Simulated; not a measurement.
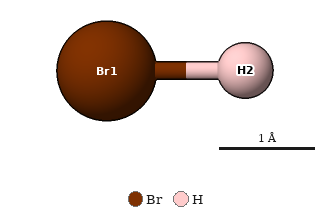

The starting structure (ball-and-stick view, seen at a tilt; atoms are numbered from 1 in the order of the input). Bond lengths as drawn: Br–H 1.47 Å.

**HBr: geometry relaxation**

The run: geometry relaxation of HBr. Method and program: RKS PBE0-D4/def2-TZVP.

Figures and captions count atoms from 1; the log counts them from 0 in places.

## Output
```
Functional definition: PBE0
  name "PBE0"
  cite "Adamo & Barone, J. Chem. Phys. 110, 6158 (1999) doi:10.1063/1.478522"
  cite "Perdew, Burke & Ernzerhof, Phys. Rev. Lett. 77, 3865 (1996) doi:10.1103/PhysRevLett.77.3865"
  parent pbe
  parameter a = 0.25
  parameter kappa = 0.804
  parameter beta = 0.06672455060314922
  exchange = (1 - a)*pbe_x(kappa = kappa, mu = beta*pi^2/3) + a*exact_x
  correlation = pbe_c(beta = beta)
457 factors; their error is unknown
mean field evaluation 1: about -70053.9965 eV, gradient 6.6e0 eV
mean field evaluation 2: about -70054.0598 eV, gradient 3.9e0 eV
mean field evaluation 4: about -70054.1056 eV, gradient 6.6e-2 eV
mean field evaluation 8: about -70054.5462 eV, gradient 6.4e-3 eV
mean field -70054.54622358 eV, -2574.4570890397 hartree, gradient 2.0e-5 eV, S^2 0.000000; 0 other end points of the search recorded, 0 dependent functions left out
the calculation of the forces begins
reference -70054.54624089 eV, -2574.4570896758 hartree; 18, 18 occupied and 36, 36 virtual orbitals, 457 factors
relax step   1: F+E_penalty+E_count = -70054.55175828 eV  Δ(F+E_penalty+E_count) = +0.000e0 eV  max|allowed force component| = 9.937e-1 eV/Å  Δτ_max = 0.0000 Å  (23 SCF iters, accepted)
these checks for a lower state are left out or cut short: starts, cluster_reference, orbital_swaps, neighbouring_geometries, increment
457 factors; their error is unknown
mean field evaluation 16: about -70054.1318 eV, gradient 5.5e-3 eV
mean field -70054.57237389 eV, -2574.4580500458 hartree, gradient 9.4e-6 eV, S^2 0.000000; 0 other end points of the search recorded, 0 dependent functions left out
the calculation of the forces begins
reference -70054.57239117 eV, -2574.4580506809 hartree; 18, 18 occupied and 36, 36 virtual orbitals, 457 factors
relax step   2: F+E_penalty+E_count = -70054.57789507 eV  Δ(F+E_penalty+E_count) = -2.614e-2 eV  max|allowed force component| = 1.317e-1 eV/Å  Δτ_max = 0.0207 Å  (28 SCF iters, accepted)
these checks for a lower state are left out or cut short: starts, cluster_reference, orbital_swaps, neighbouring_geometries, increment
457 factors; their error is unknown
mean field -70054.57278168 eV, -2574.4580650318 hartree, gradient 9.1e-6 eV, S^2 0.000000; 0 other end points of the search recorded, 0 dependent functions left out
the calculation of the forces begins
reference -70054.57279895 eV, -2574.4580656667 hartree; 18, 18 occupied and 36, 36 virtual orbitals, 457 factors
relax step   3: F+E_penalty+E_count = -70054.57830093 eV  Δ(F+E_penalty+E_count) = -4.059e-4 eV  max|allowed force component| = 4.883e-3 eV/Å  Δτ_max = 0.0029 Å  (29 SCF iters, accepted)
457 factors; their error is unknown
mean field evaluation 32: about -70054.1322 eV, gradient 1.2e-4 eV
```

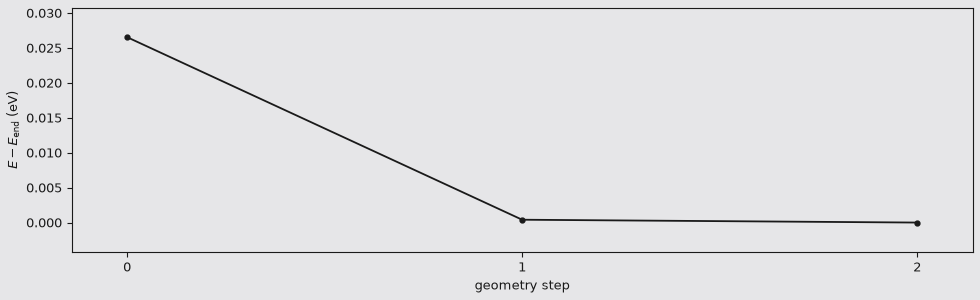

Progress of the relaxation, step by step (the first geometry is step 0 here and step 1 in the log).

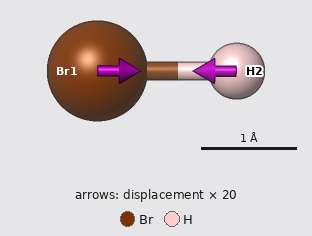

The starting structure with the displacements as pink arrows, magnified 20 times (ball-and-stick view, seen at a tilt). The two geometries are laid on each other by the best rigid fit. Over 2 geometry steps the energy falls by 0.027 eV. The largest force component goes from 0.99 to 0.0049 eV/Å. The largest moves after the best rigid fit, 0.024 Å, are those of Br1 and H2. Largest moves by element: Br 0.024 Å, H 0.024 Å. Distances before and after: Br1–H2 1.467 → 1.420 Å. (Atoms are counted from 1 in the order of the input.)

```
mean field -70054.57278168 eV, -2574.4580650318 hartree, gradient 9.1e-6 eV, S^2 0.000000; 1 other end points of the search recorded, 0 dependent functions left out
the calculation of the forces begins
reference -70054.57279895 eV, -2574.4580656667 hartree; 18, 18 occupied and 36, 36 virtual orbitals, 457 factors
Total energy: -70054.57831821 eV, -2574.4582684954 hartree
Atom 0 at     2.582613     0.613558    -0.713277 Å, force     0.004883     0.001705    -0.001346 eV/Å
Atom 1 at     1.284948     0.160332    -0.355473 Å, force    -0.004883    -0.001705     0.001346 eV/Å
Dipole moment:    -0.181187    -0.063282     0.049958 e Å
```

## Trajectory as extended XYZ (Å, eV, eV/Å), 3 frames, from step=1 to step=3
```
2
Properties=species:S:1:pos:R:3:forces:R:3 step=1 energy=-70054.55176
Br    2.6041    0.6211   -0.7192   -0.9937  -0.3471   0.2740
H     1.2634    0.1528   -0.3495    0.9937   0.3471  -0.2740
2
Properties=species:S:1:pos:R:3:forces:R:3 step=2 energy=-70054.57789
Br    2.5853    0.6145   -0.7140   -0.1317  -0.0460   0.0363
H     1.2823    0.1594   -0.3547    0.1317   0.0460  -0.0363
2
Properties=species:S:1:pos:R:3:forces:R:3 step=3 energy=-70054.57830
Br    2.5826    0.6136   -0.7133    0.0049   0.0017  -0.0013
H     1.2849    0.1603   -0.3555   -0.0049  -0.0017   0.0013
```

This output came from the following input.

## The input
```yaml
crystal:
  periodic: [false, false, false]
  atoms:
    - {symbol: Br, position_ang: [2.604148, 0.621079, -0.719215]}
    - {symbol: H, position_ang: [1.263413, 0.152811, -0.349535]}
basis:
  gaussian: {orbitals: def2-TZVP}
hamiltonian: {xc: pbe0, dispersion: d4}
relax: {f_tol: 0.005, max_steps: 200}
```

Launch command:
```bash
dft run in.yaml --threads 4 --pin off --events-out ev --progress --plain --max-ram 9574MiB
```

## Summary

```tsv
quantity	value
outcome	converged
total energy	−70054.5783 eV
mean-field energy	−70054.5728 eV
dispersion energy	−0.0055 eV
SCF solution under orbital rotations	stable
largest force (length of the vector) at the end	0.005 eV/Å
dipole moment	0.95 D
hardware	4 threads of Intel Xeon @ 2.50GHz, 180 GiB of memory available, shared host
wall time	1.9 s (CPU time 4.9 s)
peak memory	0.4 GiB
```
